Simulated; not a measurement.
## Run report: Ga4CN4, geometry relaxation (part 1 of 2)

Ga4CN4 (slab, 9 atoms in the cell), computed with DFT PBE, scalar-relativistic, plane waves, PAW, PAW set soft_1, spin-polarised.

The structure derives from an entry of the Crystallography Open Database. The input holds or restrains some coordinates. Forces given for the steps count only the free coordinates. Figures and captions count atoms from 1; the log counts them from 0 in places.

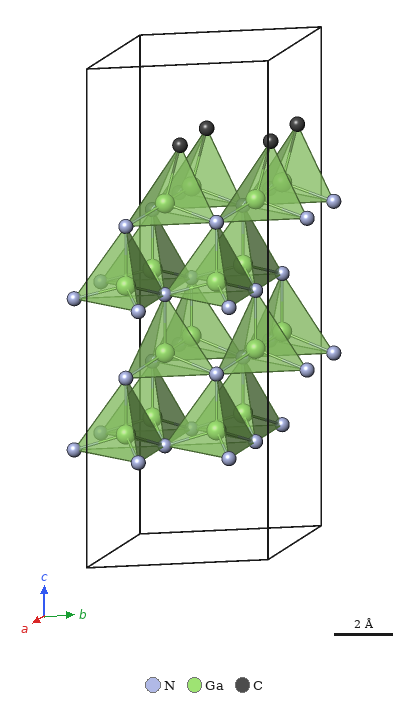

*The structure as given in the input (polyhedral view of the 2 × 2 repeat of the cell, with the vacuum cut short, seen slightly off an axis; polyhedra are completed across the faces of the cell). An atom can appear more than once, as a periodic image.*

The input:
```yaml
crystal:
  lattice:
    - [3.2186527221, 0.0, 0.0]
    - [-1.6093263611, 2.7874350233, 0.0]
    - [0.0, 0.0, 24.0282017551]
  atoms:
    - { symbol: "N", position: [0.3333333333, 0.6666666667, 0.166471051] }
    - { symbol: Ga, position: [0.6666666667, 0.3333333333, 0.1933709034] }
    - { symbol: "N", position: [0.6666666667, 0.3333333333, 0.2755821727] }
    - { symbol: Ga, position: [0.3333333333, 0.6666666667, 0.3024820251] }
    - { symbol: "N", position: [0.3333333333, 0.6666666667, 0.38773924] }
    - { symbol: Ga, position: [0.6666666667, 0.3333333333, 0.4109595809] }
    - { symbol: "N", position: [0.6666666667, 0.3333333333, 0.497742776] }
    - { symbol: Ga, position: [0.3333333333, 0.6666666667, 0.5213957284] }
    - { symbol: C, position: [0.3333333333, 0.8333333333, 0.6053143297], spin: 2.0 }
basis:
  ecutwfc: 420
kpoints:
  mp_grid: { grid: [9, 9, 1] }
hamiltonian:
  xc: pbe
  pseudopotentials: { kind: paw, paw: { folder: soft_1 } }
scf:
  occupations: { method: gaussian, width: 0.05 }
output:
  forces: true
  eigenvalues: true
  populations: true
magnetization:
  spin_polarized: true
relax:
  adjacent_minimum: "off"
  f_tol: 0.025
  max_steps: 16
  constraints: [{ sites: [0, 1, 2, 3, 4, 5, 6, 7] }, { sites: [8], fix: xy }]
efield:
  axis: 3
  dipole_correction: true
  ramp_width: 0.04
```

Command:
```bash
dft run input.yaml --threads 2 --pin off --max-ram 6144MiB --backend cpu --events-out ev --progress --plain --runs-dir out
```

Output:
```
Engine: dft, x86_64-unknown-linux-gnu
Pseudopotentials: kind: paw
Pseudopotential: N, paw, valence charge 5, recommended cutoff 420 eV (normal), [file]
Pseudopotential: Ga, paw, valence charge 13, recommended cutoff 420 eV (normal), [file]
Pseudopotential: C, paw, valence charge 4, recommended cutoff 420 eV (normal), [file]
Functional definition: PBE
  parameter kappa = 0.804
  parameter beta = 0.06672455060314922
  exchange = pbe_x(kappa = kappa, mu = beta*pi^2/3)
  correlation = pbe_c(beta = beta)
Crystal: 9 atoms, lattice volume = 215.576 Å³
Basis set: ecut = 420 eV, 4317 PW (Γ), exchange–correlation on 48×48×324 points (8 copies of the dense FFT grid, shifted against one another)
Bands: 48, of which v1, the nominal top of the filled ones, is band 38 counted from 1 (37 counted from 0)
Symmetry: 1 space group operations
k-points: 41 of 81 (time reversal used)
Non-local potential: N, projectors of the file, l = 0: 2, l = 1: 2, l = 2: 1
Non-local potential: Ga, projectors of the file, l = 0: 2, l = 1: 2, l = 2: 3, l = 3: 1
Non-local potential: C, projectors of the file, l = 0: 2, l = 1: 2, l = 2: 1
PAW form: soft (Blöchl's): semilocal exchange-correlation on the pseudo side does not see the compensation charge
PAW one-centre angular grid: N, 110 points (default); XC on 64 Gauss nodes
PAW one-centre angular grid: Ga, 590 points (default); XC on 64 Gauss nodes
PAW one-centre angular grid: C, 110 points (default); XC on 64 Gauss nodes
Initial density: superposition of atomic densities (neutral atoms: chi_scale 0, normalization atom)
Starting moments: Σ|m| = 2 μB on 1 of 9 sites
Initial wavefunctions: pseudopotential atomic-orbital guess
Functional: x = pbe(κ = 0.804, μ = 0.2195149727645171), c = pbe(β = 0.06672455060314922)
SCF iter   1: F=—  HF=-16922.635585 eV  |F-HF|=—  |Δ(HF+E_count)|=         —  Δρ=5.75e-2 (↑5.75e-2 ↓5.46e-2)  dr2=5.60e1  dr2_m=1.17e-1  M=1.840 μB ∫|m|=1.845 μB  β_m=0.30  ethr=3.10e-3  p=0.000 e·Å  D=3.79e-7 V/Å  ΔV_dip=-0.00 eV  dr2_dipole=2.23e1  V_vac-E_F(+/−)=7.41/7.41 eV  ⟨swp⟩=6.6  Hψ=16440  notcnv=0  defer=23
efield: sawtooth ramp at fractional position 0.8659 (placed from the atoms, in the widest stretch of the axis that holds none; the zero of the levels goes with the place), width 0.0400; the density the first Hamiltonian is built on has a dipole p = 0.000 e·Å; the dipole correction subtracts the counter field D = 3.79e-7 V/Å, which shifts the + side's vacuum level by -0.00 eV against the − side's; the planar-averaged density in the ramp window peaks in size at 5.5e-7 e/Å³
preconditioner: auto → LDOS  [metal: Δε(μ)=0.029 eV  Ē_g=14.816 eV  σ=0.050 eV  W_gap=0.31  n_scr=34 (ndim 8)  ℏωp=22.0 eV  f_vac=0.449  D(μ)=1.46/eV (n_scr^D=8)]
spin=Collinear: LDOS preconditioning applied to the charge; magnetization (m = ρ↑ − ρ↓) channel mixes plain (no charge-response kernel on spin).
SCF iter   2: F=—  HF=-16964.312950 eV  |F-HF|=—  |Δ(HF+E_count)|=    4.17e1  Δρ=1.00e-1 (↑8.09e-2 ↓1.00e-1)  dr2=1.44e3  dr2_m=8.13e-1  M=0.160 μB ∫|m|=0.461 μB  β_m=0.30  ethr=3.10e-3  p=0.773 e·Å  D=6.49e-1 V/Å  ΔV_dip=-15.59 eV  dr2_dipole=1.10e3  V_vac-E_F(+/−)=2.00/17.59 eV  ⟨swp⟩=7.2  Hψ=11488  notcnv=0  defer=354  κ⁻¹=1.0e0(r=1)
SCF iter   3: F=—  HF=-16915.951686 eV  |F-HF|=—  |Δ(HF+E_count)|=    4.84e1  Δρ=3.19e-2 (↑3.19e-2 ↓2.96e-2)  dr2=2.96e1  dr2_m=4.98e-2  M=1.435 μB ∫|m|=1.437 μB  β_m=1.00  ethr=3.10e-3  p=0.039 e·Å  D=3.29e-2 V/Å  ΔV_dip=-0.79 eV  dr2_dipole=1.79e1  V_vac-E_F(+/−)=7.28/8.07 eV  ⟨swp⟩=3.9  Hψ=9702  notcnv=0  defer=400  κ⁻¹=6.7e-4(r=2)
SCF iter   4: F=—  HF=-16915.007450 eV  |F-HF|=—  |Δ(HF+E_count)|=   9.44e-1  Δρ=3.88e-2 (↑3.44e-2 ↓3.88e-2)  dr2=1.23e2  dr2_m=1.22e-1  M=0.825 μB ∫|m|=0.920 μB  β_m=0.30  ethr=3.10e-3  p=0.111 e·Å  D=9.29e-2 V/Å  ΔV_dip=-2.23 eV  dr2_dipole=1.01e2  V_vac-E_F(+/−)=5.91/8.15 eV  ⟨swp⟩=2.9  Hψ=8102  notcnv=0  defer=365  κ⁻¹=5.5e-4(r=3)
SCF iter   5: F=—  HF=-16914.095353 eV  |F-HF|=—  |Δ(HF+E_count)|=   9.12e-1  Δρ=1.27e-2 (↑1.27e-2 ↓1.17e-2)  dr2=5.30e0  dr2_m=2.02e-2  M=1.283 μB ∫|m|=1.287 μB  β_m=1.00  ethr=3.10e-3  p=0.028 e·Å  D=2.33e-2 V/Å  ΔV_dip=-0.56 eV  dr2_dipole=3.78e0  V_vac-E_F(+/−)=6.96/7.52 eV  ⟨swp⟩=2.6  Hψ=5159  notcnv=0  defer=306  κ⁻¹=8.0e-5(r=4)
SCF iter   6: F=—  HF=-16914.361204 eV  |F-HF|=—  |Δ(HF+E_count)|=   2.66e-1  Δρ=1.35e-2 (↑1.31e-2 ↓1.35e-2)  dr2=2.14e1  dr2_m=3.15e-3  M=1.311 μB ∫|m|=1.320 μB  β_m=1.00  ethr=3.10e-3  p=-0.004 e·Å  D=-3.52e-3 V/Å  ΔV_dip=0.08 eV  dr2_dipole=1.76e1  V_vac-E_F(+/−)=7.20/7.12 eV  ⟨swp⟩=2.2  Hψ=5162  notcnv=0  defer=323  κ⁻¹=1.0e-5(r=5)
SCF iter   7: F=—  HF=-16914.157727 eV  |F-HF|=—  |Δ(HF+E_count)|=   2.03e-1  Δρ=1.07e-2 (↑1.07e-2 ↓1.07e-2)  dr2=1.40e1  dr2_m=5.69e-4  M=1.312 μB ∫|m|=1.322 μB  β_m=1.00  ethr=3.10e-3  p=0.011 e·Å  D=9.43e-3 V/Å  ΔV_dip=-0.23 eV  dr2_dipole=1.16e1  V_vac-E_F(+/−)=7.10/7.33 eV  ⟨swp⟩=1.3  Hψ=3937  notcnv=0  defer=324  κ⁻¹=4.3e-6(r=6)
SCF iter   8: F=—  HF=-16914.013772 eV  |F-HF|=—  |Δ(HF+E_count)|=   1.44e-1  Δρ=7.34e-3 (↑7.34e-3 ↓6.05e-3)  dr2=4.63e0  dr2_m=1.61e-3  M=1.290 μB ∫|m|=1.302 μB  β_m=0.30  ethr=3.10e-3  p=0.028 e·Å  D=2.38e-2 V/Å  ΔV_dip=-0.57 eV  dr2_dipole=3.84e0  V_vac-E_F(+/−)=6.93/7.50 eV  ⟨swp⟩=1.3  Hψ=4316  notcnv=0  defer=329  κ⁻¹=5.1e-7(r=7)
SCF iter   9: F=—  HF=-16913.984919 eV  |F-HF|=—  |Δ(HF+E_count)|=   2.89e-2  Δρ=6.36e-3 (↑6.36e-3 ↓3.41e-3)  dr2=2.36e0  dr2_m=6.49e-3  M=1.307 μB ∫|m|=1.319 μB  β_m=0.30  ethr=3.10e-3  p=0.033 e·Å  D=2.80e-2 V/Å  ΔV_dip=-0.67 eV  dr2_dipole=1.97e0  V_vac-E_F(+/−)=6.81/7.49 eV  ⟨swp⟩=1.1  Hψ=3880  notcnv=0  defer=329  κ⁻¹=1.2e-7(r=8)
SCF iter  10: F=—  HF=-16913.969615 eV  |F-HF|=—  |Δ(HF+E_count)|=   1.53e-2  Δρ=5.02e-3 (↑5.02e-3 ↓4.40e-3)  dr2=5.07e-2  dr2_m=4.13e-2  M=1.485 μB ∫|m|=1.498 μB  β_m=1.00  ethr=3.10e-3  p=0.042 e·Å  D=3.57e-2 V/Å  ΔV_dip=-0.86 eV  dr2_dipole=3.94e-2  V_vac-E_F(+/−)=6.63/7.49 eV  ⟨swp⟩=1.0  Hψ=3577  notcnv=0  defer=329  κ⁻¹=1.3e-7(r=8)
SCF iter  11: F=—  HF=-16914.048599 eV  |F-HF|=—  |Δ(HF+E_count)|=   7.90e-2  Δρ=1.20e-2 (↑3.88e-3 ↓1.20e-2)  dr2=2.86e0  dr2_m=1.09e-1  M=1.789 μB ∫|m|=1.807 μB  β_m=0.30  ethr=6.67e-5  p=0.045 e·Å  D=3.77e-2 V/Å  ΔV_dip=-0.91 eV  dr2_dipole=2.36e0  V_vac-E_F(+/−)=6.45/7.35 eV  ⟨swp⟩=2.5  Hψ=6694  notcnv=0  defer=347  κ⁻¹=6.4e-7(r=8)
SCF iter  12: F=—  HF=-16914.084250 eV  |F-HF|=—  |Δ(HF+E_count)|=   3.57e-2  Δρ=1.31e-2 (↑3.91e-3 ↓1.31e-2)  dr2=3.49e0  dr2_m=1.16e-1  M=1.909 μB ∫|m|=1.927 μB  β_m=0.30  ethr=6.67e-5  p=0.040 e·Å  D=3.34e-2 V/Å  ΔV_dip=-0.80 eV  dr2_dipole=2.91e0  V_vac-E_F(+/−)=6.46/7.26 eV  ⟨swp⟩=1.9  Hψ=4306  notcnv=0  defer=325  κ⁻¹=1.8e-6(r=8)
SCF iter  13: F=—  HF=-16914.147130 eV  |F-HF|=—  |Δ(HF+E_count)|=   6.29e-2  Δρ=1.55e-2 (↑3.70e-3 ↓1.55e-2)  dr2=6.84e0  dr2_m=1.23e-1  M=1.959 μB ∫|m|=1.984 μB  β_m=0.30  ethr=6.67e-5  p=0.040 e·Å  D=3.35e-2 V/Å  ΔV_dip=-0.80 eV  dr2_dipole=5.73e0  V_vac-E_F(+/−)=6.41/7.22 eV  ⟨swp⟩=2.0  Hψ=4445  notcnv=0  defer=319  κ⁻¹=4.3e-6(r=8)
SCF iter  14: F=—  HF=-16914.148263 eV  |F-HF|=—  |Δ(HF+E_count)|=   1.13e-3  Δρ=1.33e-2 (↑3.75e-3 ↓1.33e-2)  dr2=5.80e0  dr2_m=7.65e-2  M=1.955 μB ∫|m|=1.986 μB  β_m=0.30  ethr=6.67e-5  p=0.031 e·Å  D=2.64e-2 V/Å  ΔV_dip=-0.64 eV  dr2_dipole=4.87e0  V_vac-E_F(+/−)=6.46/7.10 eV  ⟨swp⟩=2.2  Hψ=5097  notcnv=0  defer=316  κ⁻¹=5.4e-6(r=8)
SCF iter  15: F=—  HF=-16914.171742 eV  |F-HF|=—  |Δ(HF+E_count)|=   2.35e-2  Δρ=1.32e-2 (↑4.11e-3 ↓1.32e-2)  dr2=6.93e0  dr2_m=5.68e-2  M=1.934 μB ∫|m|=1.979 μB  β_m=0.30  ethr=6.67e-5  p=0.030 e·Å  D=2.51e-2 V/Å  ΔV_dip=-0.60 eV  dr2_dipole=5.84e0  V_vac-E_F(+/−)=6.46/7.07 eV  ⟨swp⟩=1.9  Hψ=4274  notcnv=0  defer=313  κ⁻¹=5.5e-6(r=8)
SCF iter  16: F=—  HF=-16914.202087 eV  |F-HF|=—  |Δ(HF+E_count)|=   3.03e-2  Δρ=1.28e-2 (↑4.94e-3 ↓1.28e-2)  dr2=7.74e0  dr2_m=4.00e-2  M=1.911 μB ∫|m|=1.972 μB  β_m=0.30  ethr=6.67e-5  p=0.030 e·Å  D=2.49e-2 V/Å  ΔV_dip=-0.60 eV  dr2_dipole=6.54e0  V_vac-E_F(+/−)=6.47/7.07 eV  ⟨swp⟩=1.9  Hψ=4095  notcnv=0  defer=312  κ⁻¹=5.5e-6(r=8)
SCF iter  17: F=—  HF=-16914.230407 eV  |F-HF|=—  |Δ(HF+E_count)|=   2.83e-2  Δρ=1.22e-2 (↑5.84e-3 ↓1.22e-2)  dr2=8.13e0  dr2_m=2.60e-2  M=1.892 μB ∫|m|=1.967 μB  β_m=0.30  ethr=6.67e-5  p=0.030 e·Å  D=2.52e-2 V/Å  ΔV_dip=-0.61 eV  dr2_dipole=6.88e0  V_vac-E_F(+/−)=6.48/7.09 eV  ⟨swp⟩=1.5  Hψ=3908  notcnv=0  defer=312  κ⁻¹=2.1e-6(r=8)
SCF iter  18: F=—  HF=-16914.262187 eV  |F-HF|=—  |Δ(HF+E_count)|=   3.18e-2  Δρ=1.17e-2 (↑6.64e-3 ↓1.17e-2)  dr2=8.42e0  dr2_m=1.66e-2  M=1.877 μB ∫|m|=1.965 μB  β_m=1.20  ethr=6.67e-5  p=0.031 e·Å  D=2.61e-2 V/Å  ΔV_dip=-0.63 eV  dr2_dipole=7.12e0  V_vac-E_F(+/−)=6.49/7.12 eV  ⟨swp⟩=1.5  Hψ=3952  notcnv=0  defer=313
Mixer restart at iter 18: flushing history
spin-set hold released at iteration 18 (site moments' squared step at or under half its running peak, from the soft ceiling on): the magnetisation degrees of freedom join the quasi-Newton model from the next iteration; the mixer history was flushed
SCF iter  19: F=—  HF=-16914.149817 eV  |F-HF|=—  |Δ(HF+E_count)|=   1.12e-1  Δρ=2.01e-2 (↑7.78e-3 ↓2.01e-2)  dr2=1.05e1  dr2_m=3.25e-1  M=1.285 μB ∫|m|=1.494 μB  β_m=0.16  ethr=6.67e-5  p=-0.050 e·Å  D=-4.24e-2 V/Å  ΔV_dip=1.02 eV  dr2_dipole=8.55e0  V_vac-E_F(+/−)=7.18/6.16 eV  ⟨swp⟩=4.2  Hψ=9330  notcnv=0  defer=341
density mixer auto → msr1: a metal under ldos (density of states about μ 0.69 of a free-electron gas's, 34 screened modes)
SCF iter  20: F=—  HF=-16914.066918 eV  |F-HF|=—  |Δ(HF+E_count)|=   8.29e-2  Δρ=6.34e-3 (↑5.66e-3 ↓6.34e-3)  dr2=4.35e-1  dr2_m=6.04e-2  M=1.574 μB ∫|m|=1.688 μB  β_m=0.28  ethr=6.67e-5  p=-0.021 e·Å  D=-1.80e-2 V/Å  ΔV_dip=0.43 eV  dr2_dipole=3.07e-1  V_vac-E_F(+/−)=6.90/6.46 eV  ⟨swp⟩=2.6  Hψ=5423  notcnv=0  defer=342
SCF iter  21: F=—  HF=-16914.083365 eV  |F-HF|=—  |Δ(HF+E_count)|=   1.64e-2  Δρ=6.37e-3 (↑3.57e-3 ↓6.37e-3)  dr2=7.72e-1  dr2_m=4.41e-2  M=1.577 μB ∫|m|=1.680 μB  β_m=0.38  ethr=6.67e-5  p=-0.024 e·Å  D=-2.00e-2 V/Å  ΔV_dip=0.48 eV  dr2_dipole=6.19e-1  V_vac-E_F(+/−)=6.90/6.43 eV  ⟨swp⟩=2.3  Hψ=6144  notcnv=0  defer=342
SCF iter  22: F=—  HF=-16914.089607 eV  |F-HF|=—  |Δ(HF+E_count)|=   6.24e-3  Δρ=3.98e-3 (↑1.78e-3 ↓3.98e-3)  dr2=3.07e-1  dr2_m=1.27e-2  M=1.593 μB ∫|m|=1.676 μB  β_m=0.69  ethr=6.67e-5  p=-0.014 e·Å  D=-1.18e-2 V/Å  ΔV_dip=0.28 eV  dr2_dipole=2.46e-1  V_vac-E_F(+/−)=6.82/6.53 eV  ⟨swp⟩=2.5  Hψ=5646  notcnv=0  defer=339
SCF iter  23: F=—  HF=-16914.091028 eV  |F-HF|=—  |Δ(HF+E_count)|=   1.42e-3  Δρ=8.50e-4 (↑6.52e-4 ↓8.50e-4)  dr2=2.00e-3  dr2_m=7.13e-4  M=1.648 μB ∫|m|=1.720 μB  β_m=0.69  ethr=6.67e-5  p=-0.004 e·Å  D=-3.62e-3 V/Å  ΔV_dip=0.09 eV  dr2_dipole=6.90e-5  V_vac-E_F(+/−)=6.76/6.67 eV  ⟨swp⟩=2.1  Hψ=4828  notcnv=0  defer=323
SCF iter  24: F=—  HF=-16914.092117 eV  |F-HF|=—  |Δ(HF+E_count)|=   1.09e-3  Δρ=4.06e-4 (↑3.97e-4 ↓4.06e-4)  dr2=1.25e-3  dr2_m=2.25e-4  M=1.657 μB ∫|m|=1.728 μB  β_m=0.77  ethr=2.63e-6  p=-0.002 e·Å  D=-1.62e-3 V/Å  ΔV_dip=0.04 eV  dr2_dipole=7.76e-4  V_vac-E_F(+/−)=6.76/6.72 eV  ⟨swp⟩=2.5  Hψ=6384  notcnv=0  defer=323
SCF iter  25: F=—  HF=-16914.092706 eV  |F-HF|=—  |Δ(HF+E_count)|=   5.89e-4  Δρ=3.82e-4 (↑3.82e-4 ↓2.91e-4)  dr2=1.45e-3  dr2_m=1.48e-4  M=1.669 μB ∫|m|=1.741 μB  β_m=0.73  ethr=1.64e-6  p=-0.000 e·Å  D=-2.79e-4 V/Å  ΔV_dip=0.01 eV  dr2_dipole=9.59e-4  V_vac-E_F(+/−)=6.75/6.75 eV  ⟨swp⟩=2.1  Hψ=6278  notcnv=0  defer=323
SCF iter  26: F=—  HF=-16914.092851 eV  |F-HF|=—  |Δ(HF+E_count)|=   1.45e-4  Δρ=2.89e-4 (↑2.89e-4 ↓2.13e-4)  dr2=1.13e-3  dr2_m=8.66e-5  M=1.678 μB ∫|m|=1.750 μB  β_m=0.71  ethr=1.64e-6  p=0.001 e·Å  D=7.04e-4 V/Å  ΔV_dip=-0.02 eV  dr2_dipole=7.49e-4  V_vac-E_F(+/−)=6.75/6.76 eV  ⟨swp⟩=2.0  Hψ=6508  notcnv=0  defer=319
SCF iter  27: F=—  HF=-16914.092939 eV  |F-HF|=—  |Δ(HF+E_count)|=   8.84e-5  Δρ=1.40e-4 (↑8.85e-5 ↓1.40e-4)  dr2=1.77e-4  dr2_m=1.56e-5  M=1.683 μB ∫|m|=1.757 μB  β_m=0.74  ethr=1.48e-6  p=0.002 e·Å  D=1.32e-3 V/Å  ΔV_dip=-0.03 eV  dr2_dipole=9.10e-5  V_vac-E_F(+/−)=6.73/6.76 eV  ⟨swp⟩=2.2  Hψ=5137  notcnv=0  defer=320
SCF iter  28: F=—  HF=-16914.092962 eV  |F-HF|=—  |Δ(HF+E_count)|=   2.29e-5  Δρ=6.16e-5 (↑4.96e-5 ↓6.16e-5)  dr2=1.65e-5  dr2_m=4.17e-6  M=1.683 μB ∫|m|=1.756 μB  β_m=0.73  ethr=2.33e-7  p=0.001 e·Å  D=1.09e-3 V/Å  ΔV_dip=-0.03 eV  dr2_dipole=5.84e-6  V_vac-E_F(+/−)=6.73/6.76 eV  ⟨swp⟩=2.0  Hψ=6534  notcnv=0  defer=318
SCF iter  29: F=—  HF=-16914.092969 eV  |F-HF|=—  |Δ(HF+E_count)|=   7.10e-6  Δρ=4.10e-5 (↑3.41e-5 ↓4.10e-5)  dr2=1.53e-5  dr2_m=2.04e-6  M=1.683 μB ∫|m|=1.757 μB  β_m=0.72  ethr=2.06e-8  p=0.001 e·Å  D=1.05e-3 V/Å  ΔV_dip=-0.03 eV  dr2_dipole=1.05e-5  V_vac-E_F(+/−)=6.73/6.75 eV  ⟨swp⟩=15.6  Hψ=21126  notcnv=0
SCF iter  30: F=—  HF=-16914.092975 eV  |F-HF|=—  |Δ(HF+E_count)|=   5.71e-6  Δρ=2.74e-5 (↑1.94e-5 ↓2.74e-5)  dr2=2.15e-6  dr2_m=7.06e-7  M=1.683 μB ∫|m|=1.757 μB  β_m=0.80  ethr=2.01e-8  p=0.001 e·Å  D=1.12e-3 V/Å  ΔV_dip=-0.03 eV  dr2_dipole=7.88e-7  V_vac-E_F(+/−)=6.73/6.75 eV  ⟨swp⟩=6.8  Hψ=15876  notcnv=0
SCF iter  31: F=-16914.092974 eV  HF=-16914.092976 eV  |F-HF|=1.71e-6  |Δ(HF+E_count)|=   1.25e-6  Δρ=1.82e-5 (↑1.35e-5 ↓1.82e-5)  dr2=1.84e-6  dr2_m=2.27e-7  M=1.683 μB ∫|m|=1.757 μB  ethr=2.83e-9  p=0.001 e·Å  D=1.06e-3 V/Å  ΔV_dip=-0.03 eV  dr2_dipole=9.24e-7  V_vac-E_F(+/−)=6.73/6.75 eV  ⟨swp⟩=5.3  Hψ=13104  notcnv=0
SCF 1 converged in 31 iterations: F = -16914.092974 eV  dr2 = 1.84e-6
  greatest PAW one-centre occupation: 0.996 electrons in one spin orbital (limit 2), on the Ga atom at site 1 (counted from 0), in its partial waves of l = 2
relax step   1: F+E_penalty+E_count = -16914.09297440 eV  Δ(F+E_penalty+E_count) = +0.000e0 eV  max|allowed force component| = 3.949e-2 eV/Å  Δτ_max = 0.0000 Å  (31 SCF iters, dr2 threshold 1.56e-5 eV, accepted)
Initial density: handed on by an earlier stage of this run
Starting moments: Σ|m| = 2 μB on 1 of 9 sites; this step starts from the density that it was given
Initial wavefunctions: those handed on with the density
iter 1 solved again at ethr=1.27e-6 eV; its pass at ethr=3.10e-3 eV (dr2=9.64e-4 eV) is discarded
```

Time and hardware: a run of the PBE relaxation behind this (9 atoms in its input) took 71 s of wall time on 2 threads of Intel Xeon 6975P-C (Granite Rapids), with a peak memory of 0.95 GiB. The host was shared, so the time is rough. The program was a development build.
